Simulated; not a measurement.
# Charge states of Br_F in YF₃

Br on an F site (Br_F) in YF₃ (Pnma), in a supercell of 64 atoms. The total energies were computed with PBEsol. Formation energies are given with chemical potentials of the pure elements. For F that is the F-rich limit. Other conditions shift all charge states alike, by an amount that depends on the compounds of Br too. The solid line is the lowest formation energy, dotted lines continue each charge state, and the slope is the charge.

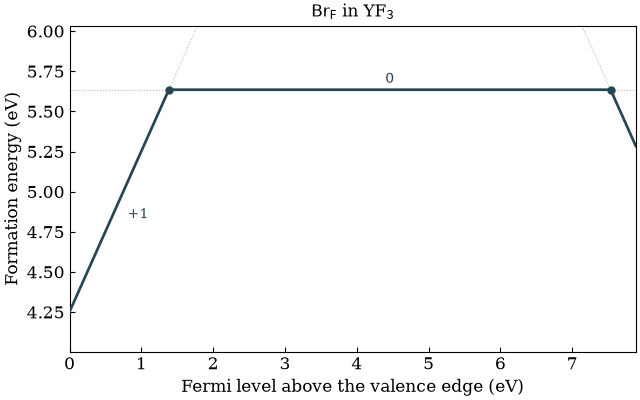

## Exercises

1. Which charge state is the lowest with the Fermi level 1.6 eV above the valence edge, and what does the defect cost there?
2. Where is the level ε(+1/0)?
3. Does it act as a donor or an acceptor when the Fermi level is in the middle of the gap?

## Answers

1. 0, at 5.63 eV.
2. 1.38 eV above the valence edge, which is 6.50 eV below the conduction edge.
3. Neither: it is neutral there.

Charge states from +1 to −1 were run. The corrections for finite cell size reach 0.44 eV. The gap of 7.89 eV is that of PBEsol, which is as a rule too small; with a hybrid functional levels can move by an eV or more too. The chemical potential of Br is that of the pure element; where a compound with the host's elements holds it more firmly, the true limit is lower, which raises all these energies alike and leaves the levels alone.

Wall times in the study that this comes from, which may hold more runs than are used here, all on 4 threads of Arm Neoverse V2, shared host:

| run | level | formula | atoms | charge | k-mesh | cutoff | runs | wall time |
| --- | --- | --- | --- | --- | --- | --- | --- | --- |
| relaxation of atoms | PBEsol | YF3 | 64 | 0 | 1×1×1 | 420 eV | 2 | 8.1 to 46 s each |
| relaxation of atoms | PBEsol, spin-polarised | Y16BrF47 | 64 | -1 | 1×1×1 | 420 eV | 1 | 5.2 min |
| relaxation of atoms | PBEsol | Y16BrF47 | 64 | 0 | 1×1×1 | 420 eV | 1 | 77 s |
| relaxation of atoms | PBEsol, spin-polarised | Y16BrF47 | 64 | +1 | 1×1×1 | 420 eV | 1 | 3.3 min |
| relaxation of atoms | PBEsol | YF3 | 32 | 0 | 1×1×2 | 420 eV | 1 | 5.8 s |
| SCF and bands | PBEsol | YF3 | 16 | 0 | 5×4×6 | 420 eV | 2 | 48 to 49 s each |
| SCF and fields at the nuclei, from a saved state | PBEsol, spin-polarised | Y16BrF47 | 64 | -1 | 2×2×2 | 420 eV | 1 | 2.9 min |
| SCF, from a saved state | PBEsol | Y16BrF47 | 64 | 0 | 2×2×2 | 420 eV | 3 | 62 to 84 s each |
| SCF and fields at the nuclei, from a saved state | PBEsol, spin-polarised | Y16BrF47 | 64 | +1 | 2×2×2 | 420 eV | 1 | 2.5 min |
| SCF | PBEsol | YF3 | 32 | 0 | 2×2×4 | 420 eV | 1 | 8 s |
| place-levels (post-processing) | PBEsol | Y16BrF47 | 64 | 0 | – | – | 1 | 0.31 s |

Each time is that of one step. Some steps read the files of earlier runs, which need not all be listed here.
